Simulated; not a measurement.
# Vibrational modes of ZrSe₂

ZrSe₂, trigonal, space group P3̄m1 (No. 164), with a = 3.798 Å and c = 6.890 Å. Drawn is one of the zone-centre modes. The arrows give direction and relative size of each atom's displacement. Modes computed with PBE by linear response (a plane-wave cutoff of 420 eV and 12 × 12 × 6 k-points), at the computed lattice constants.

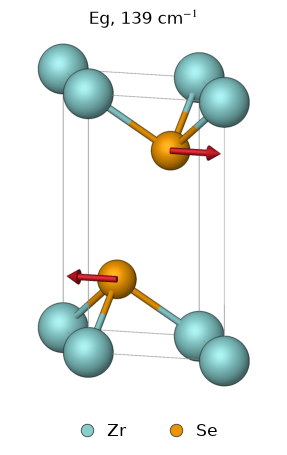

The Eg mode at 139 cm⁻¹ is twofold, so the motion can also point elsewhere; in it the Zr atom stays at rest and the Se atoms move.

Its layers are held together partly by dispersion forces, which PBE leaves out, so spacings and soft modes between them are uncertain.

Run time: 33 s on 8 threads of Arm Neoverse V2, shared host (DFPT phonons, PBE, ZrSe2, 3 atoms, k-mesh 12×12×6, cutoff 420 eV).
